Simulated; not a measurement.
# MgO2: optical-spectrum calculation

- system: MgO2 (12 atoms in the cell)
- method: DFT PBE, scalar-relativistic, plane waves, PAW, no spin polarisation

The structure derives from a Materials Project entry.

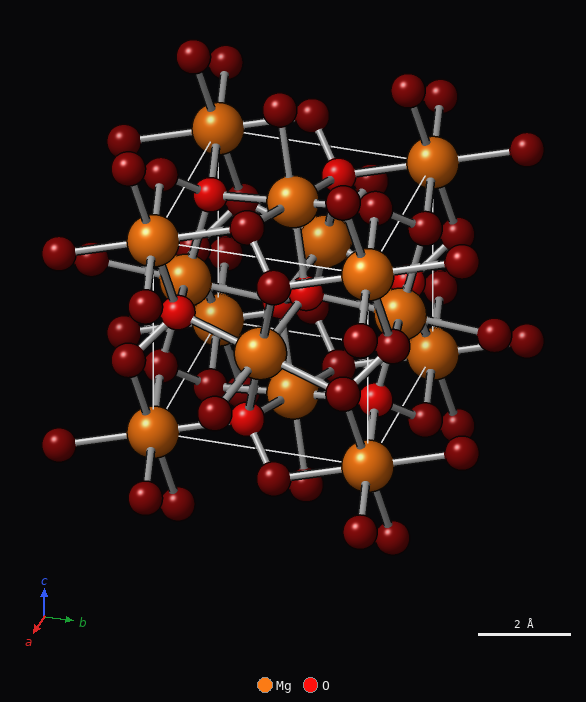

Fig. 1: The structure (ball-and-stick view of the cell of the calculation, seen at an oblique angle; neighbours outside the cell are drawn fainter).

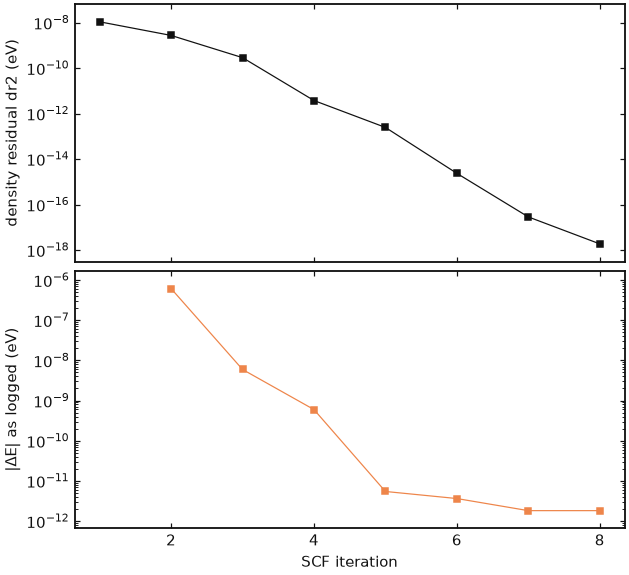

Fig. 2: Convergence of the self-consistent field: density residual dr2 and size of the energy change against the SCF iteration. The residual falls at every step.

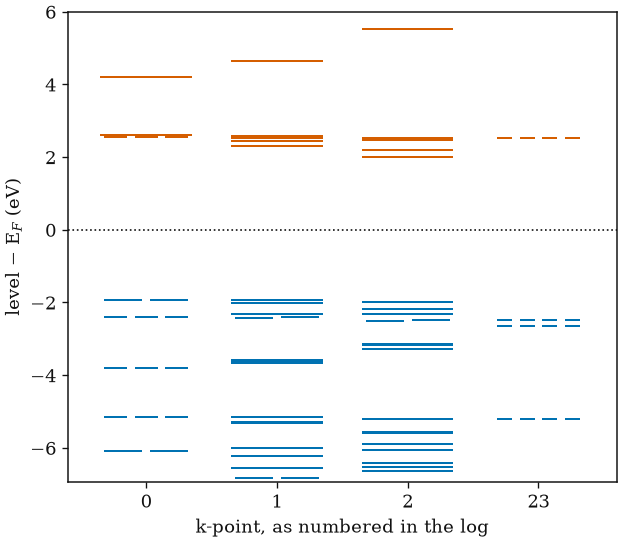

Fig. 3: Kohn–Sham levels near the Fermi level (dotted) at the few k-points that the log prints; levels within 0.02 eV of each other stand side by side. Among these points the highest filled and lowest empty levels are 3.94 eV apart; the gap on the full mesh, 3.87 eV, has an edge at a point that isn't printed.

These pictures come from the run below.

### Input
```yaml
crystal:
  lattice:
    - [4.8949360929, 0.0, 0.0]
    - [0.0, 4.8949360929, 0.0]
    - [0.0, 0.0, 4.8949360929]
  atoms:
    - { symbol: Mg, position: [0.0, 0.5, 0.5] }
    - { symbol: Mg, position: [0.5, 0.5, 0.0] }
    - { symbol: Mg, position: [0.5, 0.0, 0.5] }
    - { symbol: Mg, position: [0.0, 0.0, 0.0] }
    - { symbol: O, position: [0.4114909327, 0.0885090673, 0.9114909327] }
    - { symbol: O, position: [0.0885090673, 0.9114909327, 0.4114909327] }
    - { symbol: O, position: [0.9114909327, 0.4114909327, 0.0885090673] }
    - { symbol: O, position: [0.5885090673, 0.5885090673, 0.5885090673] }
    - { symbol: O, position: [0.4114909327, 0.4114909327, 0.4114909327] }
    - { symbol: O, position: [0.0885090673, 0.5885090673, 0.9114909327] }
    - { symbol: O, position: [0.9114909327, 0.0885090673, 0.5885090673] }
    - { symbol: O, position: [0.5885090673, 0.9114909327, 0.0885090673] }
basis:
  ecutwfc: 420
kpoints:
  mp_grid: { grid: [6, 6, 6] }
hamiltonian:
  xc: pbe
scf:
  occupations: { method: gaussian, width: 0.02 }
  n_extra_bands: 48
output:
  forces: false
  stress: false
  eigenvalues: true
  optics: { e_range: [0, 14], sigma: 0.1, nscf_kmesh: { grid: [9, 9, 9] } }
checkpoint:
  read: start.run
  write: ck
  compress: false
  write_wavefunctions: false
  write_every: 100000
```

Command:
```bash
dft run input.yaml --threads 2 --pin off --max-ram 5120MiB --backend cpu --events-out ev --progress --plain --runs-dir out
```

### Log
```
Warning: checkpoint.read: basis.xc_grid differs: saved 2, current 1 (points along each axis for each point of the dense box; where the key is left out runs that use forces, runs that use the stress, dielectric runs by a finite field, finite-displacement phonons, runs of phonons.displacement_patterns under a GGA or a meta-GGA, phonons by method: dfpt, dielectric runs by the response, runs on support functions, runs on PAW files under a meta-GGA or a hybrid on one, runs at kind: all_electron or under a hybrid on a GGA, runs under a text's formulas of a gradient, and runs on PAW files that evaluate rPW86 or Becke's exchange or LYP's correlation can take a finer level, which can go by the root key accuracy; a number is taken as typed: the saved number, typed, holds this deck to the state's level, where the deck is accepted there); the SCF iterates at this deck's level from the saved density; a trajectory continued from that state goes on on another energy surface; basis.xc_grid: 2, typed and accepted, keeps it on the saved one
scf.n_extra_bands = 48 over 44 filled bands (N_el = 88.0): the run solves 92 bands
Engine: dft, x86_64-unknown-linux-gnu
Pseudopotentials: kind: paw
Pseudopotential: Mg, paw, valence charge 10, recommended cutoff 420 eV (normal), Mg.paw
Pseudopotential: O, paw, valence charge 6, recommended cutoff 420 eV (normal), O.paw
Functional definition: PBE
  parameter kappa = 0.804
  parameter beta = 0.06672455060314922
  exchange = pbe_x(kappa = kappa, mu = beta*pi^2/3)
  correlation = pbe_c(beta = beta)
Crystal: 12 atoms, lattice volume = 117.285 Å³
Basis set: ecut = 420 eV, 2301 PW (Γ)
Bands: 92, of which v1, the nominal top of the filled ones, is band 44 counted from 1 (43 counted from 0)
Symmetry: 24 space group operations
Space group: Pa-3 (ITA 205), of the structure as read, at distance tolerance 4.9e-5 Å
k-points: 24 of 216
Non-local potential: Mg, projectors of the file, l = 0: 3, l = 1: 2, l = 2: 1
Non-local potential: O, projectors of the file, l = 0: 2, l = 1: 2, l = 2: 1
PAW form: soft (Blöchl's): semilocal exchange-correlation on the pseudo side does not see the compensation charge
PAW one-centre angular grid: Mg, 110 points (default); XC on 64 Gauss nodes
PAW one-centre angular grid: O, 110 points (default); XC on 64 Gauss nodes
Initial density: read from a saved state, or passed on in memory by an earlier SCF of this step, an earlier step, the calling program or the single point that the run made first
Initial wavefunctions: pseudopotential atomic-orbital guess
Functional: x = pbe(κ = 0.804, μ = 0.2195149727645171), c = pbe(β = 0.06672455060314922)
iter 1 solved again at ethr=1.70e-8 eV; its pass at ethr=3.10e-3 eV (dr2=1.50e-5 eV) is discarded
SCF iter   1: F=—  HF=-12235.083629 eV  |F-HF|=—  |Δ(HF+E_count)|=         —  Δρ=5.08e-6  dr2=1.08e-8  ethr=1.70e-8  ⟨swp⟩=5.7  Hψ=17477  notcnv=0  defer=1
preconditioner: auto → Resta (q_TF=auto, 2.601 Å⁻¹)  ε∞=2.1  [insulator: Δε(μ)=3.874 eV  Ē_g=24.567 eV  σ=0.020 eV  W_gap=1.00  n_scr=32 (ndim 8)  ℏωp=25.7 eV  f_vac=0.000  D(μ)=0.00/eV (n_scr^D=0)  ε∞_Penn≈2.1]
SCF iter   2: F=—  HF=-12235.083629 eV  |F-HF|=—  |Δ(HF+E_count)|=   6.14e-7  Δρ=2.33e-6  dr2=2.72e-9  ethr=1.23e-11  ⟨swp⟩=2.2  Hψ=3291  notcnv=0  defer=1
SCF iter   3: F=—  HF=-12235.083629 eV  |F-HF|=—  |Δ(HF+E_count)|=   5.95e-9  Δρ=6.72e-7  dr2=2.87e-10  ethr=3.09e-12  ⟨swp⟩=2.0  Hψ=2649  notcnv=0  defer=1
iter 4 did not close the SCF: its close was put off for the readings that it lacked (scf_convergence_deferred on its scf_iter line)
SCF iter   4: F=-12235.083629 eV  HF=-12235.083629 eV  |F-HF|=3.64e-12  |Δ(HF+E_count)|=  5.97e-10  Δρ=6.88e-8  dr2=3.73e-12  ethr=1.00e-12  ⟨swp⟩=2.4  Hψ=2829  notcnv=0  defer=1
iter 5 did not close the SCF: its close was put off for the readings that it lacked (scf_convergence_deferred on its scf_iter line)
SCF iter   5: F=-12235.083629 eV  HF=-12235.083629 eV  |F-HF|=0.00e0  |Δ(HF+E_count)|=  5.46e-12  Δρ=2.11e-8  dr2=2.45e-13  ethr=1.00e-12  ⟨swp⟩=1.0  Hψ=2165  notcnv=0  defer=1
iter 6 did not close the SCF: its close was put off for the readings that it lacked (scf_convergence_deferred on its scf_iter line)
SCF iter   6: F=-12235.083629 eV  HF=-12235.083629 eV  |F-HF|=3.64e-12  |Δ(HF+E_count)|=  3.64e-12  Δρ=2.29e-9  dr2=2.35e-15  ethr=1.00e-12  ⟨swp⟩=1.0  Hψ=2165  notcnv=0  defer=1
iter 7 did not close the SCF: its close was put off for the readings that it lacked (scf_convergence_deferred on its scf_iter line)
SCF iter   7: F=-12235.083629 eV  HF=-12235.083629 eV  |F-HF|=0.00e0  |Δ(HF+E_count)|=  1.82e-12  Δρ=2.38e-10  dr2=2.85e-17  ethr=1.00e-12  ⟨swp⟩=1.0  Hψ=2165  notcnv=0  defer=1
SCF iter   8: F=-12235.083629 eV  HF=-12235.083629 eV  |F-HF|=1.82e-12  |Δ(HF+E_count)|=  1.82e-12  Δρ=5.64e-11  dr2=1.86e-18  ethr=1.00e-12  ⟨swp⟩=1.5  Hψ=4734  notcnv=0
SCF 1 converged in 8 iterations: F = -12235.083629 eV  dr2 = 1.86e-18
  greatest PAW one-centre occupation: 1.000 electrons in one spin orbital (limit 2), on the Mg atom at site 3 (counted from 0), in its partial waves of l = 0
NSCF: frozen V_eff on 45 k-points
Optics k sum: 0 of 45 k-points
Optics k sum: 3 of 45 k-points
Optics k sum: 5 of 45 k-points
Optics k sum: 7 of 45 k-points
Optics k sum: 9 of 45 k-points
Optics k sum: 12 of 45 k-points
Optics k sum: 14 of 45 k-points
Optics k sum: 16 of 45 k-points
Optics k sum: 18 of 45 k-points
Optics k sum: 21 of 45 k-points
Optics k sum: 23 of 45 k-points
Optics k sum: 25 of 45 k-points
Optics k sum: 27 of 45 k-points
Optics k sum: 30 of 45 k-points
Optics k sum: 32 of 45 k-points
Optics k sum: 34 of 45 k-points
Optics k sum: 36 of 45 k-points
Optics k sum: 39 of 45 k-points
Optics k sum: 41 of 45 k-points
Optics k sum: 43 of 45 k-points
Optics k sum: 45 of 45 k-points
Optics k sum: 0 of 45 k-points
Optics k sum: 3 of 45 k-points
Optics k sum: 5 of 45 k-points
Optics k sum: 7 of 45 k-points
Optics k sum: 9 of 45 k-points
Optics k sum: 12 of 45 k-points
Optics k sum: 14 of 45 k-points
Optics k sum: 16 of 45 k-points
Optics k sum: 18 of 45 k-points
Optics k sum: 21 of 45 k-points
Optics k sum: 23 of 45 k-points
Optics k sum: 25 of 45 k-points
Optics k sum: 27 of 45 k-points
Optics k sum: 30 of 45 k-points
Optics k sum: 32 of 45 k-points
Optics k sum: 34 of 45 k-points
Optics k sum: 36 of 45 k-points
Optics k sum: 39 of 45 k-points
Optics k sum: 41 of 45 k-points
Optics k sum: 43 of 45 k-points
Optics k sum: 45 of 45 k-points
NSCF: frozen V_eff on 1 k-points
NSCF: frozen V_eff on 1 k-points
NSCF: frozen V_eff on 1 k-points
SCF converged after 8 iterations
Free energy (F): -12235.083629 eV
Harris-Foulkes:  -12235.083629 eV  (|F-HF|=1.82e-12)
Internal energy: -12235.083629 eV  (E = F + TS)
E sigma→0 (E₀):  -12235.083629 eV
Fermi energy:    8.563234 eV
--- Per-component energies (eV) ---
  E_band       = -1354.297444
  E_kinetic    = 1706.889860
  E_local      = -8155.605128  (includes V_loc(G=0)·N_el)
  E_nonlocal   = 766.023831
  E_hartree    = 2812.656383
  E_xc         = -708.448154
  E_vxc        = -905.643675  (∫ρ·V_xc dr)
  E_paw        = -2430.084516  (= ΣΔE_a)
  E_vpaw       = -391.294593  (= ΣTr[D̂ρ^β])
  E_aug_tail   = 0.019497  (compensation charges beyond the density's cutoff)
  E_ewald      = -6226.535401
  E_smearing   = -0.000000  (= −TS)
  E_closure    = 0.000000  (closes the sum)
  Σ components = -12235.083629   (vs F -12235.083629, Δ=0.00e0)
--- Band table (eV; the first three rows and the last of 24) ---
  k-point 0: bands = ["-66.2777", "-66.2763", "-66.2763", "-66.2763", "-33.0464", "-33.0464", "-33.0464", "-33.0405", "-33.0362", "-33.0362", "-33.0362", "-33.0342", "-33.0342", "-33.0292", "-33.0292", "-33.0292", "-14.3171", "-13.5870", "-13.5870", "-13.5870", "-8.0585", "-8.0585", "-8.0585", "-7.6823", "0.8099", "1.2011", "1.2011", "1.2011", "1.6083", "1.6083", "1.6083", "2.4757", "2.4757", "3.4148", "3.4148", "3.4148", "4.7513", "4.7513", "4.7513", "6.1708", "6.1708", "6.1708", "6.6263", "6.6263", "11.1284", "11.1284", "11.1284", "11.1835", "12.7663", "17.3114", "17.3114", "17.3114", "17.9777", "17.9777", "17.9777", "18.8041", "18.8041", "18.8041", "20.6956", "20.6956", "20.8610", "20.9084", "20.9084", "20.9084", "21.0573", "21.0573", "21.0573", "23.6037", "23.6037", "23.6037", "26.5073", "28.2126", "28.2126", "29.0167", "29.0167", "29.0167", "29.6513", "29.6513", "29.6513", "30.2208", "30.2208", "31.1453", "31.5984", "31.5984", "31.5984", "32.3057", "33.0047", "33.0047", "33.2673", "33.2673", "33.2673", "34.1104"]
  k-point 1: bands = ["-66.2776", "-66.2764", "-66.2763", "-66.2763", "-33.0458", "-33.0457", "-33.0454", "-33.0404", "-33.0369", "-33.0364", "-33.0358", "-33.0348", "-33.0340", "-33.0305", "-33.0297", "-33.0297", "-14.2687", "-13.6360", "-13.5816", "-13.5815", "-8.0591", "-8.0577", "-8.0418", "-7.7168", "0.6917", "0.8717", "1.0795", "1.1477", "1.7441", "1.7463", "2.0152", "2.3436", "2.5470", "3.2412", "3.2786", "3.4144", "4.8986", "4.9646", "4.9916", "6.1474", "6.1586", "6.2398", "6.5383", "6.6187", "10.8643", "11.0189", "11.0917", "11.1558", "13.2149", "16.9407", "17.2281", "17.3876", "17.7374", "17.9839", "18.1139", "18.7754", "18.9229", "19.1688", "19.9368", "20.0086", "20.5956", "20.7814", "20.9692", "21.0134", "21.3177", "21.7010", "22.3267", "23.0297", "23.7963", "23.8215", "26.6194", "26.8079", "28.1954", "28.4268", "28.6239", "29.0191", "29.1773", "29.6223", "29.7647", "30.3598", "30.5758", "31.2370", "31.4423", "31.4498", "31.6989", "32.5978", "32.7803", "32.9465", "33.1333", "33.4656", "34.2534", "34.3725"]
  k-point 2: bands = ["-66.2773", "-66.2767", "-66.2763", "-66.2763", "-33.0440", "-33.0439", "-33.0425", "-33.0405", "-33.0388", "-33.0367", "-33.0360", "-33.0349", "-33.0335", "-33.0334", "-33.0310", "-33.0308", "-14.1359", "-13.7701", "-13.5707", "-13.5706", "-8.0594", "-8.0570", "-7.9905", "-7.8038", "0.5033", "0.5532", "0.9502", "1.0339", "1.9218", "2.0421", "2.1344", "2.4948", "2.6824", "2.9718", "3.0041", "3.3492", "5.2870", "5.3937", "5.4310", "6.0672", "6.0818", "6.2525", "6.3830", "6.5856", "10.5687", "10.7694", "11.0286", "11.0858", "14.0925", "16.0604", "17.0628", "17.2493", "17.6996", "18.2691", "18.5175", "18.6889", "18.9360", "19.2142", "19.4527", "19.7955", "20.1893", "21.0299", "21.1196", "21.4049", "21.7347", "21.8192", "21.8893", "23.8990", "24.4875", "24.5715", "24.7688", "26.9591", "27.0061", "27.3261", "27.6162", "29.1061", "29.3127", "29.4277", "29.5348", "30.3010", "30.6365", "31.0636", "31.5415", "31.7725", "31.8366", "32.9982", "33.0178", "33.0819", "33.7752", "33.8857", "34.0859", "34.3653"]
  k-point 23: bands = ["-66.2767", "-66.2767", "-66.2767", "-66.2767", "-33.0493", "-33.0493", "-33.0493", "-33.0493", "-33.0325", "-33.0325", "-33.0325", "-33.0325", "-33.0306", "-33.0306", "-33.0306", "-33.0306", "-13.7129", "-13.7129", "-13.7129", "-13.7129", "-8.0988", "-8.0988", "-8.0988", "-8.0988", "1.1891", "1.1891", "1.1891", "1.1891", "1.3583", "1.3583", "1.3583", "1.3583", "3.3649", "3.3649", "3.3649", "3.3649", "5.9205", "5.9205", "5.9205", "5.9205", "6.0903", "6.0903", "6.0903", "6.0903", "11.0812", "11.0812", "11.0812", "11.0812", "15.8204", "15.8204", "15.8204", "15.8204", "17.4899", "17.4899", "17.4899", "17.4899", "21.5041", "21.5041", "21.5041", "21.5041", "21.6252", "21.6252", "21.6252", "21.6252", "21.9034", "21.9034", "21.9034", "21.9034", "22.1981", "22.1981", "22.1981", "22.1981", "27.2629", "27.2629", "27.2629", "27.2629", "29.5249", "29.5249", "29.5249", "29.5249", "32.5067", "32.5067", "32.5067", "32.5067", "32.8769", "32.8769", "32.8769", "32.8769", "33.1490", "33.1490", "33.1490", "33.1490"]
```

### Summary

- outcome: converged
- space group (tolerance 0.01 Å): Pa-3 (205)
- electrons treated: 88
- free energy: −12235.0836 eV
- Fermi energy: 8.563 eV
- gap on the k-point mesh: 3.87 eV
- hardware: 2 threads of Intel Xeon (Sapphire Rapids), 64 GiB of memory available, shared host
- wall time: 97 s (CPU time 2.6 min)
- peak memory: 1.8 GiB
